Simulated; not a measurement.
# Charge state +1 of Be_Ga in GaN (P6_3mc), part 2 of 2

Aim: the structure, spin and electronic states of Be_Ga in GaN (P6_3mc) with charge +1. The model is a cell of 72 host atoms with 1 Ga taken out and 1 Be put in.

Plane-wave PAW DFT, r2SCAN; relaxation and single points of a defect supercell at fixed charge in a uniform background.

So far: The starting structure; Relaxation, r2SCAN.

## 3. Single point on the relaxed structure

Level of this step: plane-wave PAW DFT, r2SCAN; single point of a charged defect supercell on the structure relaxed with r2SCAN; PAW set soft_1.

The relaxed structure is kept and the sampling changed to a 2×2×2 shifted mesh. This run also reports how far each state near the gap is spread.

The sampling is now a 2×2×2 shifted mesh.

Input file qp1.point/input.yaml:

```yaml
crystal:
  checkpoint: "../qp1.relax.run"
  host: checkpoint
total_charge: 1
basis:
  ecutwfc: 500
  xc_grid: 2
hamiltonian:
  xc: r2scan
  pseudopotentials: { kind: paw, paw: { folder: soft_1 } }
kpoints:
  mp_grid: { grid: [2, 2, 2], shift: [0.5, 0.5, 0.5] }
scf:
  occupations: { method: fermi_dirac, width: 0.01 }
  max_iter: 60
output:
  forces: true
  eigenvalues: true
  charged_corrections:
    epsilon: [5.83, 5.83, 6.02]
    static_epsilon: [10.1, 10.1, 11.19]
    defect_position: [0.444444, 0.555556, 0.499553]
  eigenstates: { localisation: true }
  populations: true
  band_densities: [{ bands: [v1, v1] }, { bands: [c1, c1] }]
  write_density: true
  write_potential: true
  volumetric_format: npy
checkpoint:
  read: "../qp1.relax.run"
  write: "../qp1.point.run"
  compress: false
  write_wavefunctions: false
  write_every: 100000
```

Started as:

```
dft run input.yaml --threads 4 --pin off --max-ram 15073MiB --backend cpu --events-out ev --progress --plain --runs-dir out
```

Numbers of over 12 decimals in the logs are rounded to 6 here.

Log:

```text
[...]
crystal.checkpoint: the structure is that of <dir>, a `relax` run, at its step 7: its result, under r2scan at a charge of 1 e; 72 atoms read, 0 with a starting moment; crystal.structure_sha256 for this input is
[...]
Crystal: 72 atoms, lattice volume = 818.845 Å³
Basis set: ecut = 500 eV, 20899 PW (Γ), exchange–correlation on 144×144×160 points (8 copies of the dense FFT grid, shifted against one another)
Bands: 390, of which v1, the nominal top of the filled ones, is band 318 counted from 1 (317 counted from 0)
Symmetry: 1 space group operations
[...]
k-points: 4 of 8 (time reversal used)
[...]
Stability of the state it starts from, as read at its close in the unpolarized treatment: not read negative (Ritz values of 1 − χ₀K, real part plus size of imaginary part, from 1.1 to 1.3, by its mixing steps under no symmetry)
[...]
SCF iter   9: F=-146660.880121 eV  HF=-146660.880122 eV  |F-HF|=2.95e-8  |Δ(HF+E_count)|=   6.94e-8  Δρ=2.35e-6  dr2=5.75e-8  dr2_τ=5.34e-9  ethr=1.57e-11  ⟨swp⟩=7.0  Hψ=8084  notcnv=0
SCF 1 converged in 9 iterations: F = -146660.880121 eV  dr2 = 5.75e-8
[...]
SCF converged after 9 iterations
Free energy (F): -146660.880121 eV
[...]
Internal energy: -146660.873861 eV  (E = F + TS)
E sigma→0 (E₀):  -146660.876991 eV
Entropy (-TS):   -0.006260 eV (-0.087 meV/atom)
Fermi energy:    9.042915 eV
[...]
--- Forces (eV/Å), atoms counted from 1 ---
  atom   1  Ga    -0.04399407     0.03998762    -0.01377153
  atom   2  Ga     0.15557476    -0.04435200    -0.07301852
  [... 6 atoms left out ...]
  atom   9  Ga    -0.07406453     0.08551653    -0.02001937
  [... 1 atom left out ...]
  atom  11  N     -0.19803579     0.01075385     0.08769014
  [... 1 atom left out ...]
  atom  13  Ga    -0.13283274     0.14543952    -0.06354233
  [... 20 atoms left out ...]
  atom  34  Be     0.37322023    -0.22579330    -0.19323341
  atom  35  N     -0.18639899     0.10046211     0.10310505
  [... 1 atom left out ...]
  atom  37  Ga    -0.11500181     0.09234821    -0.10967405
  [... 2 atoms left out ...]
  atom  40  N      0.05887253    -0.03931131     0.13909666
  atom  41  Ga    -0.10936618     0.03554642    -0.01895827
  [... 1 atom left out ...]
  atom  43  N     -0.10273968     0.17002871     0.09263102
  [... 1 atom left out ...]
  atom  45  Ga    -0.18479739     0.05422041    -0.05753384
  [... 27 atoms left out ...]
  max |Σ_I F_I| component: 3.60e-3 eV/Å
[...]
F Makov-Payne    = n/a  (the rows are of the electrons' constant alone; dft place-levels tells what screens the charge)
[...]
--- Band table (eV) ---
[...]
[... further k-points left out ...]
--- Löwdin populations: 72 sites ---
  site symbol       q [e]
     0     Ga     12.1402
     1     Ga     12.1515
  [... 6 atoms left out ...]
     8     Ga     12.1538
  [... 1 atom left out ...]
    10      N      5.9446
  [... 1 atom left out ...]
    12     Ga     12.1532
  [... 20 atoms left out ...]
    33     Be      0.4300
    34      N      5.9150
  [... 1 atom left out ...]
    36     Ga     12.1518
  [... 2 atoms left out ...]
    39      N      5.9595
    40     Ga     12.1538
  [... 1 atom left out ...]
    42      N      5.9452
  [... 1 atom left out ...]
    44     Ga     12.1533
  [... 27 atoms left out ...]
  spilling = 0.002021 (of n_electrons = 636.000000)
--- Band densities, each state counted as filled ---
  window                                       electrons  max residual (eV)  cut levels
  bands: [v1, v1]                               2.000000             4.8e-8           0
  bands: [c1, c1]                               2.000000             1.5e-5           0
```

It took 3.2 min on 4 threads of Arm Neoverse V1, shared host; peak memory 7.1 GiB; 13 min of CPU time.

Reading the cycles: dr2 is the Hartree energy of the density residual (eV), the measure of convergence; HF is the Harris–Foulkes estimate of the energy, which meets the free energy F at convergence.

Under r2SCAN at a 2×2×2 shifted mesh the largest force component on this structure is 0.37 eV/Å, so it isn't at rest in these settings.

From eigenstates.tsv, first k-point; energies on the run's zero. The participation number counts the atoms that a state is spread over, of 72; bands count from 0.

```
spin  band  energy (eV)  occupation  participation  largest share on  share
both   313        8.629        2.00           42.8               N35   0.05
both   314        8.647        2.00           40.5               N43   0.06
both   315        8.695        2.00           43.3               N43   0.04
both   316        8.713        2.00           42.8               N35   0.06
both   317        8.910        2.00           45.2               N40   0.04
both   318        9.021        1.79           35.6               N35   0.09
both   319       13.122        0.00           68.8                N7   0.02
both   320       13.887        0.00           60.1               N23   0.03
both   321       13.949        0.00           59.0               N39   0.03
both   322       14.211        0.00           64.5              Ga22   0.02
both   323       14.229        0.00           66.0              Ga54   0.02
```

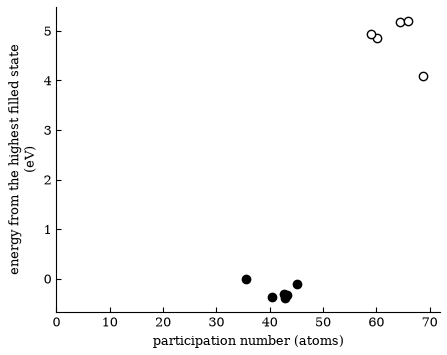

States next to the filling edge at the first k-point: energy against spread. Filled marks are occupied, open marks empty.

Valence electrons by atom (Löwdin), nearest atoms first, with the excess over far atoms of the same element, which can also hold differences between inequivalent host sites (the log counts sites from 0):

```
atom  distance from the centre (Å)  electrons  excess
Be34                          0.07      0.430       -
 N40                          1.82      5.960   0.163
 N43                          1.83      5.945   0.149
 N11                          1.83      5.945   0.149
 N35                          1.86      5.915   0.119
Ga41                          3.12     12.154   0.014
Ga45                          3.12     12.153   0.013
 Ga9                          3.12     12.154   0.014
```

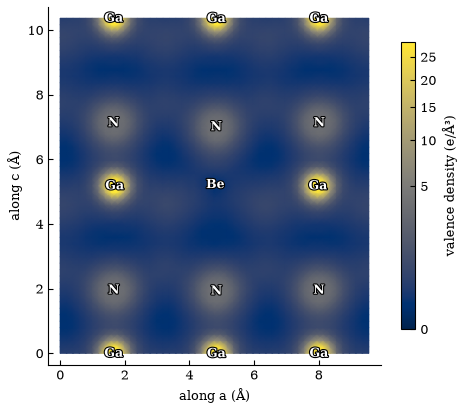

Valence density in the ac plane at fractional y = 0.556, through the centre, with atoms of Ga and N and Be within 0.45 Å of it. It is the smooth field of the valence electrons, not physical close to the nuclei. The colour scale is stretched toward low values.

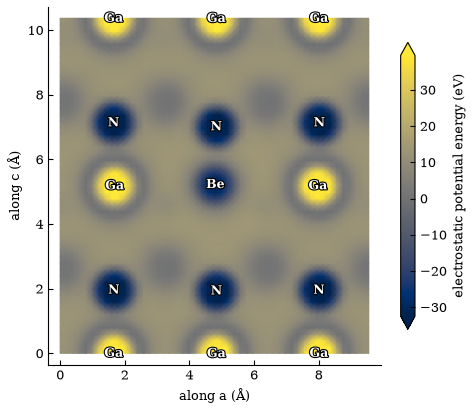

Electrostatic potential energy in the ac plane at fractional y = 0.556, through the centre, with atoms of Ga and N and Be within 0.45 Å of it. With pseudopotentials it is smooth inside the atoms' cores, unlike the true potential.

From the caveats of place-levels on the r2SCAN run of this state at a 2×2×2 shifted mesh, each cut to its opening words:

- charge +1: it parts from the run at its places by a charge that spreads by about 3.2 Å along one vector (1.4 Å or more is wide), by its potential at epsilon [5.83, 5.83, [...]
- charge +1: a band-filling correction moves a carrier to the host's band edge, which changes its energy by -0.223 eV
- charge +1: its alignment with the host at atomic sites is doubtful: the mean over the far sites moves by +0.0597 eV from their farther parts to their nearer, more than [...]
- charge +1: the host's ions (past the first shell or, of a walk that freed a part, those that it held) aren't shown at rest: they stand up to 0.064 Å off their sites, 1.80 [...]
- charge +1: its sublattices stand up to 0.0090 Å off the host's, which by the two runs' forces adds about +0.01 eV to its energy against the host's, and moves the band [...]
- charge +1: its displacements don't fall off away from the defect: farther atoms stand 0.01 Å off the host's places

## 4. What came out

```json
{
  "charge": "+1",
  "total moment": "none, the run has no spin polarisation",
  "energy gained in the first finished relaxation of this state as set up": "2.05 eV, from the randomly displaced start",
  "largest displacement from the ideal sites": "0.13 Å",
  "neighbours of Be34": "N 1.79, N 1.81, N 1.82, N 1.92, Ga 3.07, Ga 3.08, Ga 3.10, Ga 3.10, Ga 3.13, Ga 3.13, Ga 3.13 Å",
  "move of Be34 off its site": "0.07 Å",
  "states at the filling edge": "filled in part"
}
```

At charge +1 the cell relaxes by 2.05 eV from its start (a figure that depends in part on that start) in its first finished relaxation; after the last one (r2SCAN) atoms stand up to 0.13 Å from the ideal sites. place-levels (r2SCAN) holds charge +1 at 0 μB (lowest) and 2 μB (0.07 eV over the lowest), and puts (+1/0) at 0.00 eV (with band filling) above the valence top, with a gap of 2.35 eV. The energy fell by 2.046 eV from the randomly displaced start; against the sites as typed, N40 ends farthest off, by 0.13 Å, once the mean shift is taken out. Against a neutral run at the same places, place-levels reads the difference in charge as wide (3.24 Å where it is widest against the cell, wide from 1.43 Å); the carrier so read can be that of either run. Under r2SCAN at a 2×2×2 shifted mesh, some levels at the filling edge are filled in part, under a smearing of 0.01 eV. Under r2SCAN at a 2×2×2 shifted mesh, the place-levels run that reads this state adds a band-filling term of -0.22 eV, which it does where it finds carriers beyond a band edge of the host. Limits: r2SCAN makes the gap too small and tends to spread out bound carriers; force components of up to 0.37 eV/Å remain in a run at the final settings.

[Logs are printed without paths, hosts, clocks, repeated set-up lines and the standing remarks that a program may print on its own settings, such as how far it seeks lower states.]

[Hosts, paths, dates, database ids (printed as entryN), source tags and the programs' standing remarks are cut or masked in the printed files.]

[A defect's name tells the site on which it was built; relaxed atoms can leave that site.]

[For some hosts the program warned that the k-mesh of the response run may be too coarse for force constants and the static dielectric constant; such warnings are not shown here.]
